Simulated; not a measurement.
# Band-structure calculation of Tl$_{2}$Pt

- system: Tl$_{2}$Pt (6 atoms in the cell)
- method: DFT PBEsol, scalar-relativistic, plane waves, PAW, no spin polarisation

The structure derives from an entry of the Crystallography Open Database. Figures and captions count atoms from 1; the log counts them from 0 in places.

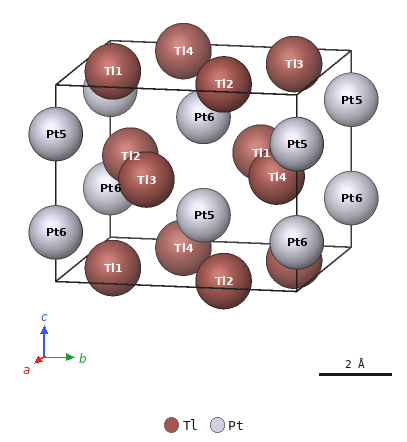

**Figure 1.** The structure (spheres-only view of the cell 2 times as large as that of the calculation, set on its symmetry axes, seen slightly off an axis; atoms are numbered from 1 in the order of the input). An atom can appear more than once, as a periodic image.

### The input
```yaml
crystal:
  lattice:
    - [-3.4319186309, 3.4319186309, 2.7785333718]
    - [3.4319186309, -3.4319186309, 2.7785333718]
    - [3.4319186309, 3.4319186309, -2.7785333718]
  atoms:
    - { symbol: Tl, position: [0.1602136108, 0.6602136108, 0.8204272216] }
    - { symbol: Tl, position: [0.6602136108, 0.8397863892, 0.5] }
    - { symbol: Tl, position: [0.8397863892, 0.3397863892, 0.1795727784] }
    - { symbol: Tl, position: [0.3397863892, 0.1602136108, 0.5] }
    - { symbol: Pt, position: [0.75, 0.75, 0.0] }
    - { symbol: Pt, position: [0.25, 0.25, 0.0] }
basis:
  ecutwfc: 420
kpoints:
  mp_grid: { grid: [8, 8, 8] }
  band_path:
    path:
      - [[0.0, 0.0, 0.0], [0.0, 0.0, 0.5], [-0.5, 0.5, 0.5], [0.0, 0.0, 0.0], [0.41386918, 0.41386918, -0.41386918]]
      - [[-0.41386918, 0.58613082, 0.41386918], [-0.5, 0.5, 0.5]]
      - [[0.0, 0.0, 0.5], [0.25, 0.25, 0.25], [0.0, 0.5, 0.0], [0.0, 0.0, 0.0]]
    npoints: 14
hamiltonian:
  xc: pbesol
scf:
  occupations: { method: gaussian, width: 0.1 }
  n_extra_bands: 15
output:
  forces: true
  stress: true
  eigenvalues: true
  populations: true
  dos: { projected: true, de: 0.02, nscf_kmesh: { grid: [12, 12, 12] } }
  bader: true
```

Launched with:
```bash
dft run input.yaml --threads 1 --pin off --max-ram 2560MiB --backend cpu --events-out ev --progress --plain --runs-dir out
```

### Log
```
scf.n_extra_bands = 15 over 44 filled bands (N_el = 88.0): the run solves 59 bands
Engine: dft, aarch64-unknown-linux-gnu
Pseudopotentials: kind: paw
Pseudopotential: Tl, paw, valence charge 13, recommended cutoff 420 eV (normal), Tl.paw
Pseudopotential: Pt, paw, valence charge 18, recommended cutoff 420 eV (normal), Pt.paw
Functional definition: PBEsol
  exchange = pbesol_x
  correlation = pbesol_c
Crystal: 6 atoms, lattice volume = 130.903 Å³
Basis set: ecut = 420 eV, 2581 PW (Γ), exchange–correlation on 80×80×80 points (8 copies of the dense FFT grid, shifted against one another)
Bands: 59, of which v1, the nominal top of the filled ones, is band 44 counted from 1 (43 counted from 0)
Symmetry: 16 space group operations
Space group: I4/mcm (ITA 140), of the structure as read, at distance tolerance 5.1e-5 Å
k-points: 59 of 512
Non-local potential: Tl, projectors of the file, l = 0: 2, l = 1: 2, l = 2: 2, l = 3: 1
Non-local potential: Pt, projectors of the file, l = 0: 3, l = 1: 2, l = 2: 2, l = 3: 1
PAW form: soft (Blöchl's): semilocal exchange-correlation on the pseudo side does not see the compensation charge
PAW frozen core: Tl, regenerated for the run's functional, and the local potential with it (the file was generated under x = pbe(κ = 0.804, μ = 0.2195149727645171), c = pbe(β = 0.06672455060314922))
PAW frozen core: Pt, regenerated for the run's functional, and the local potential with it (the file was generated under x = pbe(κ = 0.804, μ = 0.2195149727645171), c = pbe(β = 0.06672455060314922))
PAW one-centre angular grid: Tl, 590 points (default); XC on 64 Gauss nodes
PAW one-centre angular grid: Pt, 590 points (default); XC on 64 Gauss nodes
Initial density: superposition of atomic densities (neutral atoms: chi_scale 0, normalization atom), corrected by the library's trained network
Initial wavefunctions: pseudopotential atomic-orbital guess
Functional: x = pbesol(κ = 0.804, μ = 0.12345679012345678), c = pbesol(β = 0.046)
SCF iter   1: F=—  HF=-69950.854959 eV  |F-HF|=—  |Δ(HF+E_count)|=         —  Δρ=6.23e-3  dr2=4.65e-2  ethr=1.77e-3  ⟨swp⟩=5.4  Hψ=12861  notcnv=0  defer=163
preconditioner: auto → Kerker (q_TF=auto, 2.554 Å⁻¹)  [metal: Δε(μ)=0.015 eV  Ē_g=13.684 eV  σ=0.100 eV  W_gap=0.09  n_scr=34 (ndim 8)  ℏωp=27.5 eV  f_vac=0.000  D(μ)=1.41/eV (n_scr^D=4)]
SCF iter   2: F=—  HF=-69950.847214 eV  |F-HF|=—  |Δ(HF+E_count)|=   7.75e-3  Δρ=3.20e-3  dr2=1.39e-2  ethr=5.28e-5  ⟨swp⟩=1.2  Hψ=4275  notcnv=0  defer=176
SCF iter   3: F=—  HF=-69950.843833 eV  |F-HF|=—  |Δ(HF+E_count)|=   3.38e-3  Δρ=4.90e-4  dr2=3.40e-4  ethr=1.58e-5  ⟨swp⟩=3.0  Hψ=5736  notcnv=0  defer=176
SCF iter   4: F=—  HF=-69950.843779 eV  |F-HF|=—  |Δ(HF+E_count)|=   5.38e-5  Δρ=1.30e-4  dr2=4.17e-5  ethr=3.87e-7  ⟨swp⟩=2.0  Hψ=5243  notcnv=0  defer=176
SCF iter   5: F=—  HF=-69950.843784 eV  |F-HF|=—  |Δ(HF+E_count)|=   5.04e-6  Δρ=3.31e-5  dr2=1.41e-6  ethr=4.74e-8  ⟨swp⟩=2.0  Hψ=3678  notcnv=0  defer=176
SCF iter   6: F=—  HF=-69950.843784 eV  |F-HF|=—  |Δ(HF+E_count)|=   5.06e-8  Δρ=9.52e-6  dr2=1.37e-7  ethr=1.60e-9  ⟨swp⟩=2.7  Hψ=5327  notcnv=0  defer=176
SCF iter   7: F=-69950.843784 eV  HF=-69950.843784 eV  |F-HF|=2.02e-9  |Δ(HF+E_count)|=   6.07e-9  Δρ=2.10e-6  dr2=8.46e-9  ethr=1.14e-10  ⟨swp⟩=10.3  Hψ=14850  notcnv=0
SCF 1 converged in 7 iterations: F = -69950.843784 eV  dr2 = 8.46e-9
  greatest PAW one-centre occupation: 1.000 electrons in one spin orbital (limit 2), on the Pt atom at site 5 (counted from 0), in its partial waves of l = 0
```

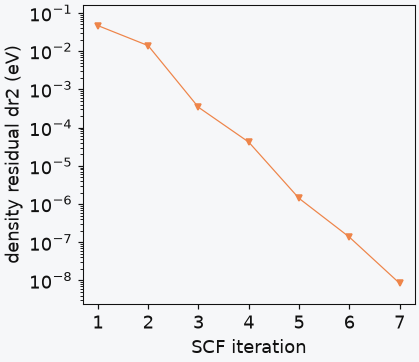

**Figure 2.** Convergence of the self-consistent field: density residual dr2 against the SCF iteration. The residual falls at every step.

```
NSCF: frozen V_eff on 115 k-points
NSCF: frozen V_eff on 163 k-points
SCF converged after 7 iterations
Free energy (F): -69950.843784 eV
Harris-Foulkes:  -69950.843784 eV  (|F-HF|=2.02e-9)
Internal energy: -69950.835866 eV  (E = F + TS)
E sigma→0 (E₀):  -69950.839825 eV
Entropy (-TS):   -0.007918 eV (-1.320 meV/atom)
Fermi energy:    14.620825 eV
--- Per-component energies (eV) ---
  E_band       = -317.767492
  E_kinetic    = 2622.642677
  E_local      = -7551.679194  (includes V_loc(G=0)·N_el)
  E_nonlocal   = 1684.689365
  E_hartree    = 2896.111203
  E_xc         = -1435.040343
  E_vxc        = -1173.512201  (∫ρ·V_xc dr)
  E_paw        = -58712.622009  (= ΣΔE_a)
  E_vpaw       = -1692.131295  (= ΣTr[D̂ρ^β])
  E_aug_tail   = 0.000522  (compensation charges beyond the density's cutoff)
  E_ewald      = -9455.665110
  E_core_change = 0.727023  (= ΣΔE_core)
  E_smearing   = -0.007918  (= −TS)
  E_closure    = -0.000000  (closes the sum)
  Σ components = -69950.843784   (vs F -69950.843784, Δ=0.00e0)
--- Forces (eV/Å), atoms counted from 1 ---
  atom   1  Tl     0.00126168     0.00126168     0.00000000
  atom   2  Tl    -0.00126168     0.00126168     0.00000000
  atom   3  Tl    -0.00126168    -0.00126168     0.00000000
  atom   4  Tl     0.00126168    -0.00126168     0.00000000
  atom   5  Pt     0.00000000     0.00000000     0.00000000
  atom   6  Pt    -0.00000000     0.00000000     0.00000000
  max |Σ_I F_I| component: 1.73e-17 eV/Å
--- Stress (GPa, compression-positive) ---
       -0.032289       0.000000      -0.000000
        0.000000      -0.032289      -0.000000
        0.000000      -0.000000       0.016447
  P = ⅓ Tr σ = -0.0160 GPa (-0.160 kbar)
--- Band table (eV; the first three rows and the last of 59) ---
  k-point 0: bands = ["-83.5542", "-83.5432", "-37.9470", "-37.7430", "-37.7430", "-37.7197", "-37.7197", "-37.7001", "2.6494", "2.7837", "2.8425", "2.8425", "2.9048", "2.9500", "2.9664", "3.0147", "3.0147", "3.0585", "3.1890", "3.2170", "3.2170", "3.2493", "3.2534", "3.2534", "3.3836", "3.3836", "3.4242", "3.4590", "3.8111", "8.2730", "9.0763", "9.0763", "9.6054", "11.1541", "11.5348", "11.9023", "11.9023", "12.2416", "12.6080", "12.9276", "13.1334", "13.1334", "13.6263", "14.1955", "14.4323", "14.4323", "15.5586", "15.5586", "15.6980", "16.8520", "18.2938", "19.8166", "20.9357", "20.9357", "21.6713", "24.6098", "26.6883", "26.9233", "26.9381"]
  k-point 1: bands = ["-83.5542", "-83.5432", "-37.9471", "-37.7430", "-37.7430", "-37.7197", "-37.7197", "-37.7001", "2.6713", "2.7105", "2.8570", "2.8600", "2.8927", "2.9594", "2.9829", "3.0077", "3.0378", "3.0607", "3.1422", "3.1690", "3.2184", "3.2760", "3.2808", "3.2908", "3.3697", "3.3785", "3.4262", "3.4644", "3.9326", "8.1795", "8.9769", "9.1501", "9.5562", "11.0117", "11.4001", "11.5806", "12.0869", "12.0951", "12.6596", "12.6829", "13.1229", "13.1776", "13.7130", "14.1214", "14.1251", "14.9199", "15.4474", "16.1455", "16.3238", "17.3074", "18.4151", "18.9011", "19.9953", "22.0872", "22.6431", "24.5163", "25.6323", "26.1339", "26.1908"]
  k-point 2: bands = ["-83.5542", "-83.5432", "-37.9471", "-37.7432", "-37.7429", "-37.7198", "-37.7197", "-37.7001", "2.6489", "2.7322", "2.7936", "2.8884", "2.8934", "2.9076", "2.9909", "3.0175", "3.0759", "3.1016", "3.1095", "3.1115", "3.2259", "3.2865", "3.3164", "3.3346", "3.3421", "3.3578", "3.4330", "3.4814", "4.3028", "7.6784", "8.7563", "9.3630", "9.5343", "10.7720", "11.0192", "11.6366", "11.7118", "12.2002", "12.5251", "12.7819", "13.0966", "13.1929", "13.3799", "13.5610", "14.4332", "15.5027", "15.7169", "16.7691", "17.5943", "18.3174", "18.4389", "18.8727", "19.2999", "22.6209", "23.3126", "23.7370", "24.8332", "25.0842", "25.3858"]
  k-point 58: bands = ["-83.5542", "-83.5432", "-37.9473", "-37.7433", "-37.7433", "-37.7198", "-37.7198", "-37.7001", "2.6666", "2.6747", "2.7096", "2.8808", "2.9582", "2.9582", "2.9597", "2.9597", "3.0453", "3.0453", "3.0705", "3.0989", "3.1676", "3.2115", "3.3522", "3.4354", "3.4430", "3.4430", "3.4952", "3.4952", "7.1278", "7.4507", "7.4507", "8.1748", "9.1675", "9.7808", "10.2981", "10.2981", "10.5997", "11.6198", "11.6385", "12.3424", "12.8448", "13.0500", "13.0500", "15.2855", "15.9455", "17.7478", "19.0140", "19.0140", "19.0845", "19.0845", "19.4046", "20.1221", "21.3214", "21.3214", "22.5319", "23.2211", "23.8830", "23.8830", "24.3358"]
--- Löwdin populations: 6 sites ---
  site symbol       q [e]
     0     Tl     13.1064
     1     Tl     13.1064
     2     Tl     13.1064
     3     Tl     13.1064
     4     Pt     17.6738
     5     Pt     17.6738
  spilling = 0.002579 (of n_electrons = 88.000000)
--- Bader charges: 6 sites ---
  site symbol  charge [e]  shift [e]
     0     Tl      0.2795     0.0000
     1     Tl      0.2795     0.0000
     2     Tl      0.2795     0.0000
     3     Tl      0.2795     0.0000
     4     Pt     -0.5591     0.0000
     5     Pt     -0.5590     0.0000
  estimated error of the sums over rays = 5.5e-4 e
```

### File bader_charges.tsv
```
# site	symbol	x_ang	y_ang	z_ang	partial_charge_e	electrons	volume_ang3	relative_density_drop	shared_charge_e	partial_wave_shift_e
# quadrature_error_electrons = 5.5e-4
0	Tl	4.5316	1.0997	0.0000	0.27950	80.72050	22.58	-	0.27950	0.00000
1	Tl	2.3322	1.0997	2.7785	0.27953	80.72047	22.58	-	0.27953	0.00000
2	Tl	-1.0997	2.3322	2.7785	0.27953	80.72047	22.58	-	0.27953	0.00000
3	Tl	1.0997	2.3322	0.0000	0.27954	80.72046	22.58	-	0.27954	0.00000
4	Pt	0.0000	0.0000	4.1678	-0.55908	78.55908	20.29	-	-0.55908	0.00000
5	Pt	0.0000	0.0000	1.3893	-0.55901	78.55901	20.29	-	-0.55901	0.00000
```

### File populations.tsv
```
# site	symbol	l	j	q
# orbitals = lowdin
# n_electrons = 88.000000
# spilling = 0.002579
0	Tl	0_6S	-	1.416675
0	Tl	1_6P	-	1.725373
0	Tl	2_5D	-	9.964318
1	Tl	0_6S	-	1.416675
1	Tl	1_6P	-	1.725373
1	Tl	2_5D	-	9.964318
2	Tl	0_6S	-	1.416675
2	Tl	1_6P	-	1.725373
2	Tl	2_5D	-	9.964318
3	Tl	0_6S	-	1.416675
3	Tl	1_6P	-	1.725373
3	Tl	2_5D	-	9.964318
4	Pt	0_5S	-	1.957691
4	Pt	0_6S	-	0.667951
4	Pt	1_5P	-	5.987914
4	Pt	2_5D	-	9.060252
5	Pt	0_5S	-	1.957691
5	Pt	0_6S	-	0.667951
5	Pt	1_5P	-	5.987914
5	Pt	2_5D	-	9.060252
```

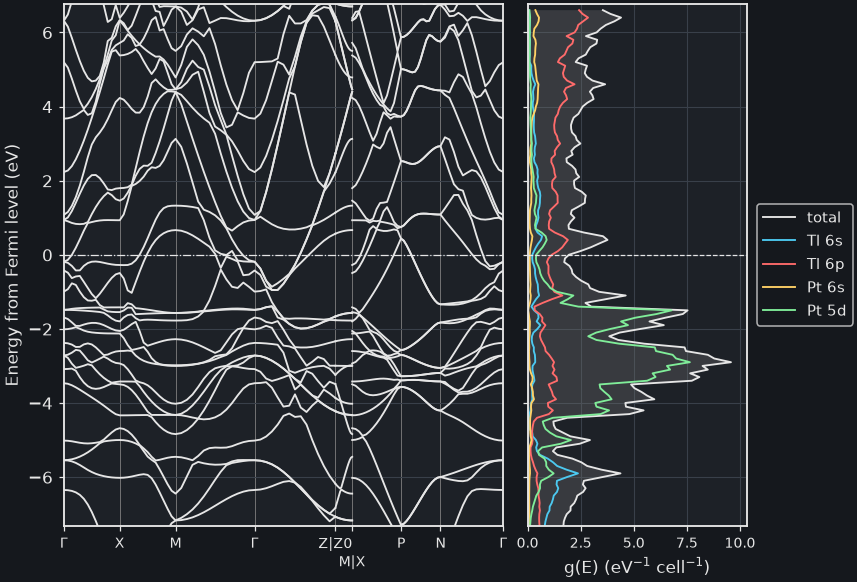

**Figure 3.** Band structure along Γ–X–M–Γ–Z|Z0–M|X–P–N–Γ and density of states (projected on Löwdin-orthogonalised atomic shells), with energies from the Fermi level. Bands cross the Fermi level: a metal at this level of theory.

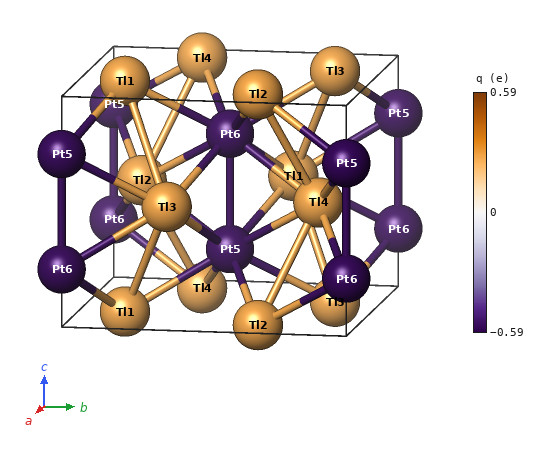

**Figure 4.** Bader charges, as the colour of each atom (ball-and-stick view of the cell 2 times as large as that of the calculation, set on its symmetry axes, seen slightly off an axis; atoms are numbered from 1 in the order of the input). By element: Tl +0.28 and Pt −0.56 e.

### Results in brief

| quantity | value |
| --- | --- |
| outcome | converged |
| space group (tolerance 0.01 Å) | I4/mcm (140) |
| electrons treated | 88 |
| free energy | −69950.8438 eV |
| Fermi energy | 14.621 eV |
| gap on the k-point mesh | none (metallic) |
| pressure | −0.02 GPa |
| largest force (length of the vector) | 0.002 eV/Å |
| hardware | 1 thread of Arm Neoverse V1, 24 GiB of memory available, shared host |
| wall time | 2.3 min |
| peak memory | 0.9 GiB |

### Notes

Spin–orbit coupling is left out, which matters for Pt and Tl.
